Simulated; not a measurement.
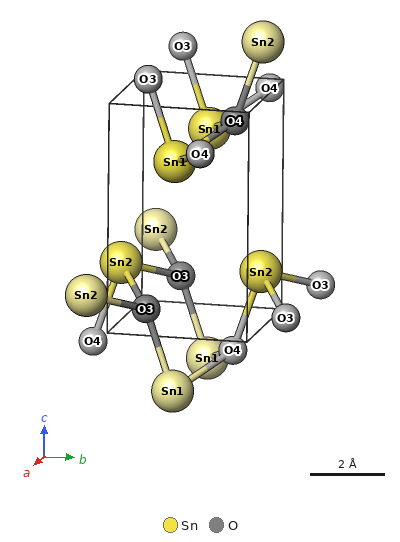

Figure 1. The structure as given in the input (ball-and-stick view of the cell of the calculation, set on other vectors, seen slightly off an axis; neighbours outside the cell are drawn fainter; atoms are numbered from 1 in the order of the input).

# Single-point calculation, with input and output: SnO

The run: single-point calculation of SnO (4 atoms in the cell). Method and program: DFT PBE+D3(BJ), scalar-relativistic, plane waves, PAW, PAW set soft_1, no spin polarisation.

The structure derives from a Materials Project entry. Figures and captions count atoms from 1; the log counts them from 0 in places.

**Input**
```yaml
crystal:
  lattice:
    - [3.7165417412, -0.0669647161, 0.0]
    - [-0.1144728789, 6.3532447776, 0.0]
    - [0.0, 0.0, 3.90708162]
  atoms:
    - { symbol: Sn, position: [0.0, 0.2344934793, 0.5273389918] }
    - { symbol: Sn, position: [0.5, 0.7655065207, 0.0273389918] }
    - { symbol: O, position: [0.0, 0.8833967007, 0.7226620082] }
    - { symbol: O, position: [0.5, 0.1166032993, 0.2226620082] }
basis:
  ecutwfc: 520.0
kpoints:
  mp_grid: { grid: [8, 6, 8] }
hamiltonian:
  xc: pbe
  pseudopotentials: { kind: paw, paw: { folder: soft_1 } }
  dispersion: d3bj
scf:
  occupations: { method: gaussian, width: 0.05 }
output:
  forces: true
  stress: true
  eigenvalues: true
  write_density: true
  write_potential: true
  elf: true
  volumetric_format: npy
```

Hardware: 1 thread of Arm Neoverse N1, 98 GiB of memory available, shared host.

Run as:
```bash
dft run input.yaml --threads 1 --pin off --max-ram 2048MiB --backend cpu --events-out ev --progress --plain --runs-dir out
```

**Output**
```
Engine: dft, aarch64-unknown-linux-gnu
Pseudopotentials: kind: paw
Pseudopotential: Sn, paw, valence charge 14, recommended cutoff 420 eV (normal), [file]
Pseudopotential: O, paw, valence charge 6, recommended cutoff 420 eV (normal), [file]
Functional definition: PBE
  parameter kappa = 0.804
  parameter beta = 0.06672455060314922
  exchange = pbe_x(kappa = kappa, mu = beta*pi^2/3)
  correlation = pbe_c(beta = beta)
Crystal: 4 atoms, lattice volume = 92.224 Å³
Basis set: ecut = 520 eV, 2465 PW (Γ), exchange–correlation on 60×96×60 points (8 copies of the dense FFT grid, shifted against one another)
Bands: 24, of which v1, the nominal top of the filled ones, is band 20 counted from 1 (19 counted from 0)
Symmetry: 2 space group operations
Space group: P21 (ITA 4), of the structure as read, at distance tolerance 4.5e-5 Å
k-points: 130 of 384 (time reversal used)
Non-local potential: Sn, projectors of the file, l = 0: 2, l = 1: 2, l = 2: 2, l = 3: 1
Non-local potential: O, projectors of the file, l = 0: 2, l = 1: 2, l = 2: 1
PAW form: soft (Blöchl's): semilocal exchange-correlation on the pseudo side does not see the compensation charge
PAW one-centre angular grid: Sn, 590 points (default); XC on 64 Gauss nodes
PAW one-centre angular grid: O, 110 points (default); XC on 64 Gauss nodes
Initial density: superposition of atomic densities (chi_scale 0.1, normalization cell, long waves kept (reshape's long-wave potential 0.48 eV rms))
Initial wavefunctions: pseudopotential atomic-orbital guess
Functional: x = pbe(κ = 0.804, μ = 0.2195149727645171), c = pbe(β = 0.06672455060314922)
SCF iter   1: F=—  HF=-13183.843543 eV  |F-HF|=—  |Δ(HF+E_count)|=         —  Δρ=5.16e-2  dr2=2.79e0  ethr=3.10e-3  ⟨swp⟩=6.0  Hψ=15879  notcnv=0
preconditioner: auto → Resta (q_TF=auto, 2.374 Å⁻¹)  ε∞=3.0  [insulator: Δε(μ)=1.225 eV  Ē_g=17.116 eV  σ=0.050 eV  W_gap=1.00  n_scr=20 (ndim 8)  ℏωp=24.5 eV  f_vac=0.000  D(μ)=0.00/eV (n_scr^D=0)  ε∞_Penn≈3.0]
SCF iter   2: F=—  HF=-13183.319451 eV  |F-HF|=—  |Δ(HF+E_count)|=   5.24e-1  Δρ=1.83e-2  dr2=3.15e-1  ethr=3.10e-3  ⟨swp⟩=3.6  Hψ=7912  notcnv=0
SCF iter   3: F=—  HF=-13183.291771 eV  |F-HF|=—  |Δ(HF+E_count)|=   2.77e-2  Δρ=5.78e-3  dr2=2.88e-2  ethr=7.88e-4  ⟨swp⟩=3.3  Hψ=6284  notcnv=0
SCF iter   4: F=—  HF=-13183.297768 eV  |F-HF|=—  |Δ(HF+E_count)|=   6.00e-3  Δρ=9.76e-4  dr2=1.18e-3  ethr=7.21e-5  ⟨swp⟩=3.0  Hψ=5515  notcnv=0
SCF iter   5: F=—  HF=-13183.298173 eV  |F-HF|=—  |Δ(HF+E_count)|=   4.04e-4  Δρ=2.96e-4  dr2=5.76e-5  ethr=2.94e-6  ⟨swp⟩=2.7  Hψ=5165  notcnv=0
SCF iter   6: F=—  HF=-13183.298332 eV  |F-HF|=—  |Δ(HF+E_count)|=   1.59e-4  Δρ=5.68e-5  dr2=2.57e-6  ethr=1.44e-7  ⟨swp⟩=2.6  Hψ=5240  notcnv=0
SCF iter   7: F=—  HF=-13183.298336 eV  |F-HF|=—  |Δ(HF+E_count)|=   3.95e-6  Δρ=1.79e-5  dr2=2.75e-7  ethr=6.42e-9  ⟨swp⟩=2.0  Hψ=5720  notcnv=0
SCF iter   8: F=-13183.298336 eV  HF=-13183.298336 eV  |F-HF|=3.05e-9  |Δ(HF+E_count)|=   3.19e-7  Δρ=4.36e-6  dr2=2.00e-8  ethr=2.50e-10  ⟨swp⟩=12.2  Hψ=26376  notcnv=0
WARN: dispersion: an atom stands within reach of a switch of its C6 between two reference coordination numbers of its element: through that C6 alone, e_disp changes by 0.025 eV or more while the distances to its neighbours run over a stretch of 0.05 Å that contains this geometry (sites counted from 0 in the run's list of atoms or, in a supercell that it derives, in that cell's: here a list of 4) — site 0 (Sn): coordination number 3.322 (about 2.98 to 3.67 with every neighbour 0.05 Å farther or nearer), switch near 3.419 between the references 2.926 (weight 0.68) and 3.912 (weight 0.32), e_disp changing by some 0.03 eV; site 1 (Sn): coordination number 3.322 (about 2.98 to 3.67 with every neighbour 0.05 Å farther or nearer), switch near 3.419 between the references 2.926 (weight 0.68) and 3.912 (weight 0.32), e_disp changing by some 0.03 eV; some 0.07 eV in sum. This is how the published method behaves, and the energy and the forces stay consistent. Where you compare this geometry's total energy with another's, compare their components.e_disp too, and, where the geometries are yours to choose, keep both on one side of the switch, which a site's coordination number tells: a relaxation that ends in reach of it can search the other side under relax.adjacent_minimum: search, except where no move that the cell, the constraints and the symmetry allow carries the atom there
SCF 1 converged in 8 iterations: F = -13183.298336 eV  dr2 = 2.00e-8
  greatest PAW one-centre occupation: 0.993 electrons in one spin orbital (limit 2), on the Sn atom at site 0 (counted from 0), in its partial waves of l = 2
SCF converged after 8 iterations
Free energy (F): -13183.298336 eV
Harris-Foulkes:  -13183.298336 eV  (|F-HF|=3.05e-9)
Internal energy: -13183.298336 eV  (E = F + TS)
E sigma→0 (E₀):  -13183.298336 eV
Fermi energy:    6.198929 eV
--- Per-component energies (eV) ---
  E_band       = -305.353194
  E_kinetic    = 657.765715
  E_local      = -3454.482819  (includes V_loc(G=0)·N_el)
  E_nonlocal   = 393.507242
  E_hartree    = 1581.106644
  E_xc         = -390.434515
  E_vxc        = -336.661966  (∫ρ·V_xc dr)
  E_paw        = -9060.117570  (= ΣΔE_a)
  E_vpaw       = -727.688589  (= ΣTr[D̂ρ^β])
  E_aug_tail   = 0.000576  (compensation charges beyond the density's cutoff)
  E_ewald      = -2909.838630
  E_disp       = -0.804978  (pairwise vdW)
  E_smearing   = -0.000000  (= −TS)
  E_closure    = -0.000000  (closes the sum)
  Σ components = -13183.298336   (vs F -13183.298336, Δ=0.00e0)
--- Forces (eV/Å), atoms counted from 1 ---
  atom   1  Sn     0.00764496    -2.01388367    -0.43710298
  atom   2  Sn    -0.00764496     2.01388367    -0.43710298
  atom   3  O     -0.18171701     0.07588837     0.43706081
  atom   4  O      0.18171701    -0.07588837     0.43706081
  max |Σ_I F_I| component: 8.43e-5 eV/Å
--- Stress (GPa, compression-positive) ---
      -11.579911       0.746343       0.000000
        0.746343     -11.488837      -0.000000
        0.000000      -0.000000      -5.600821
  P = ⅓ Tr σ = -9.5565 GPa (-95.565 kbar)
--- Band table (eV; the first three rows and the last of 130) ---
  k-point 0: bands = ["-15.2974", "-15.2525", "-15.2268", "-15.1977", "-15.1902", "-15.1627", "-15.1409", "-15.1241", "-15.1192", "-15.0971", "-11.5556", "-10.5533", "-0.6533", "-0.0486", "2.4399", "2.6113", "3.4194", "3.7674", "4.4779", "5.5049", "8.1577", "9.1940", "11.1053", "11.1572"]
  k-point 1: bands = ["-15.2954", "-15.2508", "-15.2216", "-15.1987", "-15.1919", "-15.1659", "-15.1406", "-15.1246", "-15.1186", "-15.0979", "-11.5097", "-10.5815", "-0.6391", "-0.0301", "2.3631", "2.6720", "3.4336", "3.7514", "4.5798", "5.3838", "8.2511", "8.7717", "10.4109", "11.2240"]
  k-point 2: bands = ["-15.2892", "-15.2491", "-15.2095", "-15.2004", "-15.1961", "-15.1733", "-15.1393", "-15.1261", "-15.1163", "-15.1001", "-11.3815", "-10.6671", "-0.5905", "-0.0320", "2.3074", "2.8441", "3.4795", "3.6904", "4.7639", "5.0334", "8.0270", "8.2847", "9.4983", "11.2011"]
  k-point 129: bands = ["-15.2963", "-15.2963", "-15.1994", "-15.1994", "-15.1806", "-15.1806", "-15.1369", "-15.1369", "-15.0952", "-15.0952", "-10.7435", "-10.7435", "-0.2837", "-0.2837", "2.5928", "2.5928", "2.7422", "2.7422", "4.9630", "4.9630", "8.0267", "8.0267", "9.1482", "9.1482"]
```

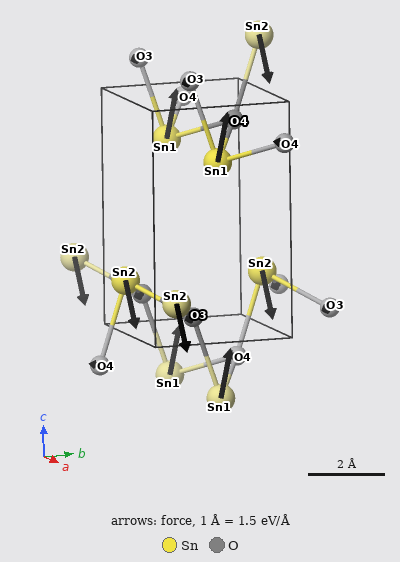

Figure 2. Forces on the atoms as black arrows (ball-and-stick view of the cell of the calculation, set on other vectors, seen slightly off an axis; neighbours outside the cell are drawn fainter; atoms are numbered from 1 in the order of the input). The largest act on Sn1, Sn2 (2.06 eV/Å). The geometry is not a stationary point of this energy.

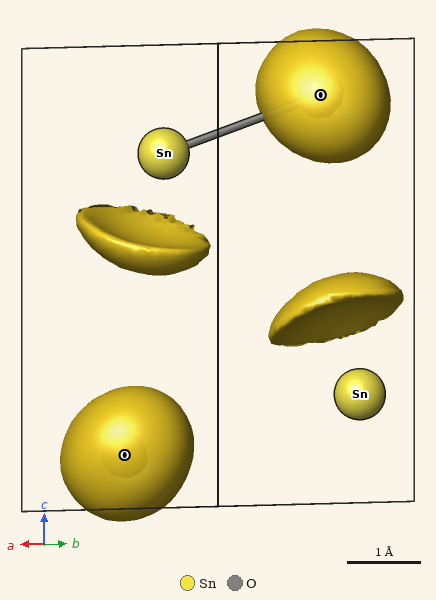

Figure 3. Isosurface of the ELF at 0.65 (yellow), seen along [110]. Core shells and regions of very low density are left out. Sticks mark near contacts. The outline is the cell set on symmetry axes. Values along the shortest contacts: Sn–O (2.31 Å): the ELF is about 0.25 at the midpoint. Sn–O (2.35 Å): the ELF peaks at about 0.80 in the valence shell of O, 0.6 Å from its nucleus, and drops to about 0.20 between the two atoms. Core electrons are frozen (PAW), so the fields are smoothed inside the atomic spheres.

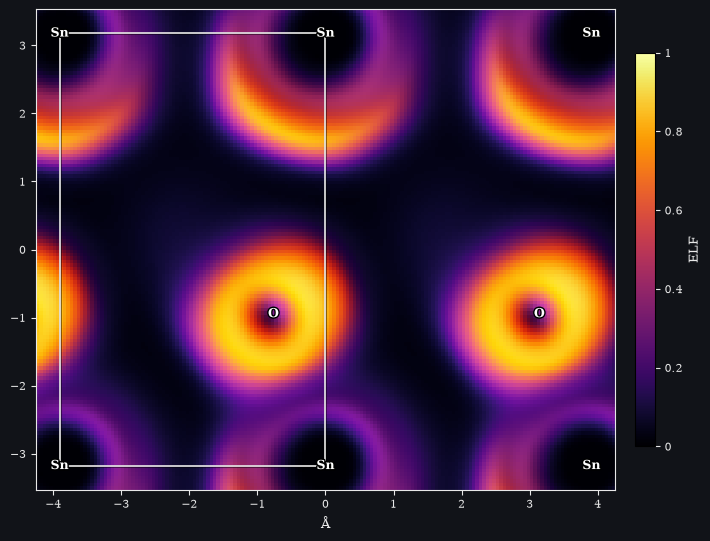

Figure 4. ELF on the (100) plane of the conventional cell. Sn–O (2.36 Å): the ELF peaks at about 0.80 in the valence shell of O, 0.6 Å from its nucleus, and drops to about 0.20 between the two atoms.

**Key numbers**

```tsv
quantity	value
outcome	converged
space group (tolerance 0.01 Å)	P2₁ (4)
electrons treated	40
free energy	−13183.2983 eV
Fermi energy	6.199 eV
gap on the k-point mesh	1.39 eV
pressure	−9.56 GPa
largest force (length of the vector)	2.061 eV/Å
wall time	1.7 min
peak memory	0.52 GiB
```
